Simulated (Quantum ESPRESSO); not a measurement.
# Grüneisen parameters and expansion of Be2C (Fm-3m), part 5 of 8

Aim: how the vibrations of Be2C shift with volume, and the expansion that follows.

What experiment has found for this phase:
- heat capacity C_P per formula unit 43.3 J/mol/K near room temperature (given in “High-Throughput Prediction of Finite-Temperature Properties using the Quasi-Harmonic Approximation”, 2016, arXiv:1603.06924)

Quantum ESPRESSO 7.5; DFT LDA, scalar-relativistic, plane waves, GBRV ultrasoft pseudopotentials.

So far. Step 4 (Ground state at this cell): On a basis chosen for the relaxed cell the pressure is -0.056 GPa, small enough for phonons. Step 5 (Born charges and dielectric tensor): The Born charges sum to zero within 0.030 e; the rest is removed before use. Acoustic frequencies in this log differ from zero by the error of the sum rule, which ph.x does not impose.

The database entry behind the starting cell differs from later determinations by our own check (0.1 to 0.3 % short, probably kX units), so it need not match the best structure at ambient conditions.

**6. A displaced supercell**

System of this step: Be2C. It takes space group Imm2 (No. 44, orthorhombic). Conventional cell: a = 6.038 Å, b = 8.539 Å, c = 6.038 Å, α = 90.00°, β = 90.00°, γ = 90.00°. Nearest to Be lie 4 C at 1.83 to 1.85 Å. Be has 4 C at 1.85 to 1.87 Å nearest. Be has 4 C at 1.85 Å nearest. Nearest to Be lie 4 C at 1.85 Å. Nearest to Be lie 4 C at 1.85 Å. Farther neighbours are not listed.

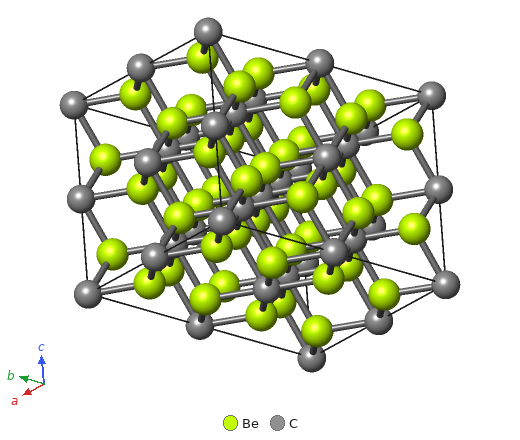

The cell of this step (beryllium green, carbon grey). Some periodic images of atoms are drawn too.

Input file disp-00002.in:

```
&CONTROL
  calculation = 'scf'
  prefix      = 'x'
  outdir      = './tmp'
  pseudo_dir  = './pseudo'
  tprnfor     = .true.
  disk_io     = 'none'
/
&SYSTEM
  ibrav       = 0
  nat         = 24
  ntyp        = 2
  ecutwfc     = 45.0
  ecutrho     = 270.0
  occupations = 'fixed'
  nbnd        = 50
/
&ELECTRONS
  conv_thr         = 1.0d-11
  mixing_beta      = 0.7
  electron_maxstep = 100
/
ATOMIC_SPECIES
 Be      9.0122  Be.upf
 C      12.0110  C.upf
CELL_PARAMETERS angstrom
     0.000000000    4.269481928    4.269481928
     4.269481928    0.000000000    4.269481928
     4.269481928    4.269481928    0.000000000
ATOMIC_POSITIONS crystal
 Be     0.125000000   0.125000000   0.125000000
 Be     0.625000000   0.125000000   0.125000000
 Be     0.125000000   0.625000000   0.125000000
 Be     0.625000000   0.625000000   0.125000000
 Be     0.125000000   0.125000000   0.625000000
 Be     0.625000000   0.125000000   0.625000000
 Be     0.125000000   0.625000000   0.625000000
 Be     0.625000000   0.625000000   0.625000000
 Be     0.375000000   0.375000000   0.375000000
 Be     0.875000000   0.375000000   0.375000000
 Be     0.375000000   0.875000000   0.375000000
 Be     0.875000000   0.875000000   0.375000000
 Be     0.375000000   0.375000000   0.875000000
 Be     0.875000000   0.375000000   0.875000000
 Be     0.375000000   0.875000000   0.875000000
 Be     0.875000000   0.875000000   0.875000000
 C      0.003312377   0.000000000   0.000000000
 C      0.500000000   0.000000000   0.000000000
 C      0.000000000   0.500000000   0.000000000
 C      0.500000000   0.500000000   0.000000000
 C      0.000000000   0.000000000   0.500000000
 C      0.500000000   0.000000000   0.500000000
 C      0.000000000   0.500000000   0.500000000
 C      0.500000000   0.500000000   0.500000000
K_POINTS automatic
 4 4 4 0 0 0
```

Command:

```bash
$ OMP_NUM_THREADS=1 mpirun -n 2 pw.x -nk 2 -in disp-00002.in > disp-00002.out
```

Output:

```text
[banner, memory and clock lines left out]
Program PWSCF v.7.5

     Message from routine setup:
     using ibrav=0 with symmetry is DISCOURAGED, use correct ibrav instead

     G-vector sticks info

     bravais-lattice index     =            0
     lattice parameter (alat)  =      11.4101  a.u.
     unit-cell volume          =    1050.3938 (a.u.)^3
     number of atoms/cell      =           24
     number of atomic types    =            2
     number of electrons       =        96.00
     number of Kohn-Sham states=           50
     kinetic-energy cutoff     =      45.0000  Ry
     charge density cutoff     =     270.0000  Ry
     scf convergence threshold =      1.0E-11
     mixing beta               =       0.7000
     number of iterations used =            8  plain     mixing
     Exchange-correlation= SLA  PZ   NOGX NOGC
                           (   1   1   0   0   0   0   0)

     celldm(1)=  11.410089  celldm(2)=   0.000000  celldm(3)=   0.000000
     celldm(4)=   0.000000  celldm(5)=   0.000000  celldm(6)=   0.000000

     crystal axes: (cart. coord. in units of alat)
               a(1) = (   0.000000   0.707107   0.707107 )
               a(2) = (   0.707107   0.000000   0.707107 )
               a(3) = (   0.707107   0.707107   0.000000 )

     reciprocal axes: (cart. coord. in units 2 pi/alat)
               b(1) = ( -0.707107  0.707107  0.707107 )
               b(2) = (  0.707107 -0.707107  0.707107 )
               b(3) = (  0.707107  0.707107 -0.707107 )

     PseudoPot. # 1 for Be read from file:
     ./pseudo/Be.upf
     Pseudo is Ultrasoft, Zval =  4.0
     Using radial grid of  769 points,  6 beta functions with:
                l(1) =   0
                l(2) =   0
                l(3) =   0
                l(4) =   1
                l(5) =   1
                l(6) =   2
     Q(r) pseudized with 10 coefficients,  rinner =    1.000   1.000   1.000
                                                       1.000   1.000

     PseudoPot. # 2 for C  read from file:
     ./pseudo/C.upf
     Pseudo is Ultrasoft + core correction, Zval =  4.0
     Using radial grid of  721 points,  4 beta functions with:
                l(1) =   0
                l(2) =   0
                l(3) =   1
                l(4) =   1
     Q(r) pseudized with  8 coefficients,  rinner =    1.100   1.100   1.100

     atomic species   valence    mass     pseudopotential
     Be                4.00     9.01220     Be( 1.00)
     C                 4.00    12.01100     C ( 1.00)

      4 Sym. Ops. (no inversion) found

   Cartesian axes

     site n.     atom                  positions (alat units)
         1        Be     tau(   1) = (   0.1767767   0.1767767   0.1767767  )
         2        Be     tau(   2) = (   0.1767767   0.5303301   0.5303301  )
         3        Be     tau(   3) = (   0.5303301   0.1767767   0.5303301  )
         4        Be     tau(   4) = (   0.5303301   0.5303301   0.8838835  )
         5        Be     tau(   5) = (   0.5303301   0.5303301   0.1767767  )
         6        Be     tau(   6) = (   0.5303301   0.8838835   0.5303301  )
         7        Be     tau(   7) = (   0.8838835   0.5303301   0.5303301  )
         8        Be     tau(   8) = (   0.8838835   0.8838835   0.8838835  )
         9        Be     tau(   9) = (   0.5303301   0.5303301   0.5303301  )
        10        Be     tau(  10) = (   0.5303301   0.8838835   0.8838835  )
        11        Be     tau(  11) = (   0.8838835   0.5303301   0.8838835  )
        12        Be     tau(  12) = (   0.8838835   0.8838835   1.2374369  )
        13        Be     tau(  13) = (   0.8838835   0.8838835   0.5303301  )
        14        Be     tau(  14) = (   0.8838835   1.2374369   0.8838835  )
        15        Be     tau(  15) = (   1.2374369   0.8838835   0.8838835  )
        16        Be     tau(  16) = (   1.2374369   1.2374369   1.2374369  )
        17        C      tau(  17) = (   0.0000000   0.0023422   0.0023422  )
        18        C      tau(  18) = (   0.0000000   0.3535534   0.3535534  )
        19        C      tau(  19) = (   0.3535534   0.0000000   0.3535534  )
        20        C      tau(  20) = (   0.3535534   0.3535534   0.7071068  )
        21        C      tau(  21) = (   0.3535534   0.3535534   0.0000000  )
        22        C      tau(  22) = (   0.3535534   0.7071068   0.3535534  )
        23        C      tau(  23) = (   0.7071068   0.3535534   0.3535534  )
        24        C      tau(  24) = (   0.7071068   0.7071068   0.7071068  )

     number of k points=    18
                       cart. coord. in units 2pi/alat
        k(    1) = (   0.0000000   0.0000000   0.0000000), wk =   0.0312500
        k(    2) = (   0.1767767   0.1767767  -0.1767767), wk =   0.1250000
        k(    3) = (  -0.3535534  -0.3535534   0.3535534), wk =   0.0625000
        k(    4) = (   0.3535534   0.0000000   0.0000000), wk =   0.0625000
        k(    5) = (  -0.1767767  -0.5303301   0.5303301), wk =   0.1250000
        k(    6) = (   0.0000000  -0.3535534   0.3535534), wk =   0.0625000
        k(    7) = (  -0.7071068   0.0000000   0.0000000), wk =   0.0312500
        k(    8) = (  -0.7071068   0.3535534   0.0000000), wk =   0.1250000
        k(    9) = (   0.1767767   0.1767767   0.1767767), wk =   0.1250000
        k(   10) = (  -0.3535534  -0.3535534  -0.3535534), wk =   0.0625000
        k(   11) = (   0.0000000   0.3535534  -0.0000000), wk =   0.1250000
        k(   12) = (  -0.5303301  -0.1767767  -0.5303301), wk =   0.2500000
        k(   13) = (   0.5303301   0.1767767  -0.5303301), wk =   0.2500000
        k(   14) = (   0.1767767   0.5303301   0.5303301), wk =   0.1250000
        k(   15) = (  -0.3535534  -0.0000000  -0.3535534), wk =   0.2500000
        k(   16) = (  -0.0000000   0.3535534   0.3535534), wk =   0.0625000
        k(   17) = (  -0.0000000  -0.7071068   0.0000000), wk =   0.0625000
        k(   18) = (   0.3535534  -0.7071068   0.0000000), wk =   0.0625000

     Dense  grid:    78679 G-vectors     FFT dimensions: (  60,  60,  60)

     Smooth grid:    42951 G-vectors     FFT dimensions: (  50,  50,  50)

     Initial potential from superposition of free atoms

     starting charge      95.9972, renormalised to      96.0000
     Starting wfcs are  112 randomized atomic wfcs

     per-process dynamical memory:   123.7 Mb

     Self-consistent Calculation

     iteration #  1     ecut=    45.00 Ry     beta= 0.70
     Davidson diagonalization with overlap
     ethr =  1.00E-02,  avg # of iterations =  2.0

     total energy              =    -539.83769154 Ry
     estimated scf accuracy    <       2.23925222 Ry

[...]
total energy              =    -540.66460014 Ry
     estimated scf accuracy    <       0.00000345 Ry

     iteration # 10     ecut=    45.00 Ry     beta= 0.70
     Davidson diagonalization with overlap
     ethr =  3.59E-09,  avg # of iterations =  2.0

     total energy              =    -540.66460030 Ry
     estimated scf accuracy    <       0.00000045 Ry

     iteration # 11     ecut=    45.00 Ry     beta= 0.70
     Davidson diagonalization with overlap
     ethr =  4.73E-10,  avg # of iterations =  2.9

     total energy              =    -540.66460044 Ry
     estimated scf accuracy    <          6.3E-10 Ry

     iteration # 12     ecut=    45.00 Ry     beta= 0.70
     Davidson diagonalization with overlap
     ethr =  6.57E-13,  avg # of iterations =  7.0

     total energy              =    -540.66460044 Ry
     estimated scf accuracy    <       0.00000001 Ry

     iteration # 13     ecut=    45.00 Ry     beta= 0.70
     Davidson diagonalization with overlap
     ethr =  6.57E-13,  avg # of iterations =  3.6

     total energy              =    -540.66460044 Ry
     estimated scf accuracy    <          8.5E-10 Ry

     iteration # 14     ecut=    45.00 Ry     beta= 0.70
     Davidson diagonalization with overlap
     ethr =  6.57E-13,  avg # of iterations =  3.1

     total energy              =    -540.66460044 Ry
     estimated scf accuracy    <          3.5E-10 Ry

     iteration # 15     ecut=    45.00 Ry     beta= 0.70
     Davidson diagonalization with overlap
     ethr =  3.61E-13,  avg # of iterations =  1.1

     total energy              =    -540.66460044 Ry
     estimated scf accuracy    <          8.2E-11 Ry

     iteration # 16     ecut=    45.00 Ry     beta= 0.70
     Davidson diagonalization with overlap
     ethr =  1.00E-13,  avg # of iterations =  2.2

     End of self-consistent calculation

          k = 0.0000 0.0000 0.0000 (  5329 PWs)   bands (ev):

   -87.4023 -87.3917 -87.3840 -87.3766 -87.3739 -87.3725 -87.3688 -87.3688
   -87.3688 -87.3688 -87.3649 -87.3635 -87.3608 -87.3538 -87.3452 -87.3352
    -4.8181  -1.8594  -1.8593  -1.8593  -1.8591  -1.1357  -1.1356  -1.1355
     1.3924   1.3924   1.3925   1.3927   3.4989   3.4989   3.4990   5.4188
     5.4190   5.4191   5.4191   5.4193   5.4194   8.4282   8.4284   8.4287
     8.4287   8.4287   8.4287   8.4290   8.4291  10.3364  10.3365  10.3365
    11.5409  11.5411

          k = 0.1768 0.1768-0.1768 (  5345 PWs)   bands (ev):

   -87.4015 -87.3923 -87.3839 -87.3760 -87.3759 -87.3726 -87.3719 -87.3712
   -87.3664 -87.3658 -87.3648 -87.3617 -87.3614 -87.3540 -87.3447 -87.3359
    -4.5664  -2.6933  -1.8230  -1.8181  -1.8132  -1.3297  -1.3242  -1.3186
     1.7990   1.8041   1.8092   2.7527   3.8333   3.8391   3.8450   4.8416
     4.8501   4.8586   5.7200   5.7202   5.7204   7.5376   7.5468   7.5555
     7.7442   7.7443   7.7448   8.4151   8.6015   8.6016   9.8683   9.8684
    12.5780  12.5821

          k =-0.3536-0.3536 0.3536 (  5396 PWs)   bands (ev):

   -87.4004 -87.3931 -87.3838 -87.3775 -87.3744 -87.3744 -87.3728 -87.3718
   -87.3658 -87.3647 -87.3632 -87.3632 -87.3602 -87.3542 -87.3440 -87.3368
    -3.8256  -3.8256  -1.6516  -1.6391  -1.6383  -1.6383  -1.6376  -1.6248
     2.8736   2.8806   2.8846   2.8846   2.8885   2.8956   5.4083   5.4084
[...]
14.1698  14.1803

          k = 0.3536 0.0000 0.0000 (  5353 PWs)   bands (ev):

[...]
12.2796  13.3597

          k =-0.1768-0.5303 0.5303 (  5361 PWs)   bands (ev):

[...]
13.8935  14.8158

          k = 0.0000-0.3536 0.3536 (  5348 PWs)   bands (ev):

[...]
13.7635  13.9680

          k =-0.7071 0.0000 0.0000 (  5346 PWs)   bands (ev):

[...]
14.5522  14.5532

          k =-0.7071 0.3536 0.0000 (  5360 PWs)   bands (ev):

[...]
15.6881  15.7033

          k = 0.1768 0.1768 0.1768 (  5345 PWs)   bands (ev):

[...]
12.5800  12.5815

          k =-0.3536-0.3536-0.3536 (  5396 PWs)   bands (ev):

[...]
14.1737  14.1811

          k = 0.0000 0.3536-0.0000 (  5353 PWs)   bands (ev):

[...]
12.2798  13.3598

          k =-0.5303-0.1768-0.5303 (  5361 PWs)   bands (ev):

[...]
13.8941  14.8159

          k = 0.5303 0.1768-0.5303 (  5361 PWs)   bands (ev):

[...]
13.8939  14.8159

          k = 0.1768 0.5303 0.5303 (  5361 PWs)   bands (ev):

[...]
13.8940  14.8167

          k =-0.3536-0.0000-0.3536 (  5348 PWs)   bands (ev):

[...]
13.7637  13.9785

          k =-0.0000 0.3536 0.3536 (  5348 PWs)   bands (ev):

[...]
13.7639  13.9760

          k =-0.0000-0.7071 0.0000 (  5346 PWs)   bands (ev):

[...]
4.3295   4.3298   5.4493   5.4590   5.4601   5.4699   7.0828   7.0832
     7.0983   7.0987   7.2130   7.2148   8.1426   8.1515   8.1518   8.1610
    14.5520  14.5540

          k = 0.3536-0.7071 0.0000 (  5360 PWs)   bands (ev):

   -87.4002 -87.3929 -87.3817 -87.3800 -87.3778 -87.3737 -87.3704 -87.3698
   -87.3677 -87.3671 -87.3638 -87.3600 -87.3577 -87.3561 -87.3442 -87.3369
    -3.2065  -3.1981  -3.1974  -3.1889  -1.2483  -1.2443  -1.2440  -1.2399
     3.0137   3.0166   3.0204   3.0232   4.6197   4.6275   4.6277   4.6354
     5.2585   5.2637   5.2712   5.2763   6.2884   6.2901   6.2977   6.2989
     6.5121   6.5251   6.5261   6.5391   8.3434   8.3434   8.3471   8.3473
    15.6835  15.6977

     highest occupied, lowest unoccupied level (ev):    10.3365   11.5409

!    total energy              =    -540.66460044 Ry
     estimated scf accuracy    <          2.5E-12 Ry

     The total energy is the sum of the following terms:
     one-electron contribution =    -210.73540512 Ry
     hartree contribution      =      81.87292189 Ry
     xc contribution           =    -108.12252635 Ry
     ewald contribution        =    -303.67959086 Ry

     convergence has been achieved in  16 iterations

     Forces acting on atoms (cartesian axes, Ry/au):

     atom    1 type  1   force =     0.00056968    0.00120215    0.00120215
     atom    2 type  1   force =    -0.00039645    0.00102509    0.00102509
     atom    3 type  1   force =     0.00001114    0.00062559    0.00063837
     atom    4 type  1   force =     0.00000275   -0.00005558   -0.00005144
     atom    5 type  1   force =     0.00001114    0.00063837    0.00062559
     atom    6 type  1   force =     0.00000275   -0.00005144   -0.00005558
     atom    7 type  1   force =    -0.00002408   -0.00002891   -0.00002891
     atom    8 type  1   force =     0.00002344   -0.00003065   -0.00003065
     atom    9 type  1   force =     0.00002408   -0.00002891   -0.00002891
     atom   10 type  1   force =    -0.00002344   -0.00003065   -0.00003065
     atom   11 type  1   force =    -0.00000275   -0.00005558   -0.00005144
     atom   12 type  1   force =    -0.00001114    0.00062559    0.00063837
     atom   13 type  1   force =    -0.00000275   -0.00005144   -0.00005558
     atom   14 type  1   force =    -0.00001114    0.00063837    0.00062559
     atom   15 type  1   force =    -0.00056968    0.00120215    0.00120215
     atom   16 type  1   force =     0.00039645    0.00102509    0.00102509
     atom   17 type  2   force =    -0.00000000   -0.01079403   -0.01079403
     atom   18 type  2   force =    -0.00000000    0.00240733    0.00240733
     atom   19 type  2   force =     0.00128173   -0.00021516    0.00112533
     atom   20 type  2   force =    -0.00128173    0.00112533   -0.00021516
     atom   21 type  2   force =     0.00128173    0.00112533   -0.00021516
     atom   22 type  2   force =    -0.00128173   -0.00021516    0.00112533
     atom   23 type  2   force =    -0.00000000   -0.00015636   -0.00015636
     atom   24 type  2   force =     0.00000000    0.00007348    0.00007348

     Total force =     0.016452     Total SCF correction =     0.000000
     Message from routine punch:
     Nothing written, as per user request (disk_io='none')
```

Elapsed: 4.1 min, on 2 MPI ranks of Arm Neoverse N1, shared host.

Force by atom:

```csv
atom,x (eV/Å),y (eV/Å),z (eV/Å),size
Be1,0.015,0.031,0.031,0.046
Be2,-0.010,0.026,0.026,0.039
Be3,0.000,0.016,0.016,0.023
Be4,0.000,-0.001,-0.001,0.002
Be5,0.000,0.016,0.016,0.023
Be6,0.000,-0.001,-0.001,0.002
Be7,-0.001,-0.001,-0.001,0.001
Be8,0.001,-0.001,-0.001,0.001
Be9,0.001,-0.001,-0.001,0.001
Be10,-0.001,-0.001,-0.001,0.001
Be11,0.000,-0.001,-0.001,0.002
Be12,0.000,0.016,0.016,0.023
Be13,0.000,-0.001,-0.001,0.002
Be14,0.000,0.016,0.016,0.023
Be15,-0.015,0.031,0.031,0.046
Be16,0.010,0.026,0.026,0.039
C17,0.000,-0.278,-0.278,0.392
C18,0.000,0.062,0.062,0.088
C19,0.033,-0.006,0.029,0.044
C20,-0.033,0.029,-0.006,0.044
C21,0.033,0.029,-0.006,0.044
C22,-0.033,-0.006,0.029,0.044
C23,0.000,-0.004,-0.004,0.006
C24,0.000,0.002,0.002,0.003
```

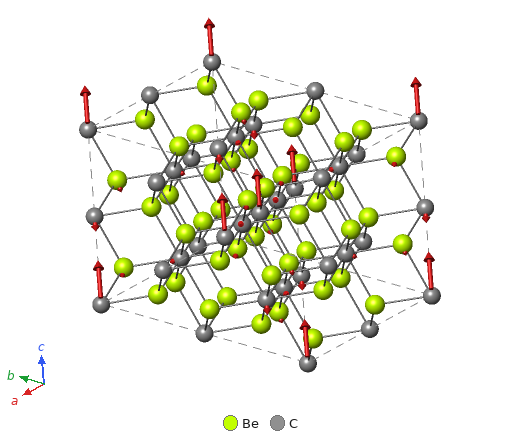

Force as arrows, the longest 0.392 eV/Å. Some periodic images of atoms are drawn too.

At this level the gap is 1.20 eV on the k-mesh of the self-consistent run, which can miss the band edges.

**7. Forces on a displaced cell**

One atom (for the harmonic constants) or a pair of atoms (for the cubic ones) is moved by a few hundredths of an ångström; the forces on all atoms give a column of force constants. The threshold is tight because the forces are small.

disp-00001.in, as its differences from disp-00002.in of step 6:

```diff
@@ -30,3 +30,3 @@
 ATOMIC_POSITIONS crystal
- Be     0.125000000   0.125000000   0.125000000
+ Be     0.128312377   0.125000000   0.125000000
  Be     0.625000000   0.125000000   0.125000000
@@ -46,3 +46,3 @@
  Be     0.875000000   0.875000000   0.875000000
- C      0.003312377   0.000000000   0.000000000
+ C      0.000000000   0.000000000   0.000000000
  C      0.500000000   0.000000000   0.000000000
```

Command:

```bash
$ OMP_NUM_THREADS=1 mpirun -n 2 pw.x -nk 2 -in disp-00001.in > disp-00001.out
```

Output:

```text
[banner, memory and clock lines left out]
Program PWSCF v.7.5

     Message from routine setup:
     using ibrav=0 with symmetry is DISCOURAGED, use correct ibrav instead

     G-vector sticks info

     bravais-lattice index     =            0
     lattice parameter (alat)  =      11.4101  a.u.
     unit-cell volume          =    1050.3938 (a.u.)^3
     number of atoms/cell      =           24
     number of atomic types    =            2
     number of electrons       =        96.00
[...]
atom    1 type  1   force =     0.00019967   -0.00769077   -0.00769077
     atom    2 type  1   force =    -0.00000098    0.00108587    0.00108587
     atom    3 type  1   force =     0.00057353   -0.00046192    0.00050775
[...]
atom   23 type  2   force =    -0.00002303   -0.00002934   -0.00002934
     atom   24 type  2   force =     0.00002445   -0.00003002   -0.00003002

     Total force =     0.012340     Total SCF correction =     0.000001
     Message from routine punch:
     Nothing written, as per user request (disk_io='none')
[key lines of the parts left out:]
!    total energy              =    -540.66468298 Ry
convergence has been achieved in  14 iterations
```

Wall time 4.5 min (2 MPI ranks); 9 min of CPU time.

(Continued in part 6 of 8.)

[Logs are printed without paths, hosts, clocks, repeated set-up lines and the standing remarks that a program may print on its own settings, such as how far it seeks lower states.]

[Hosts, paths, dates, database ids (printed as entryN), source tags and the programs' standing remarks are cut or masked in the printed files.]

[A step with changed settings may run another functional than the one named; its input shows which.]

[Of the runs on displaced cells, only some may be shown.]
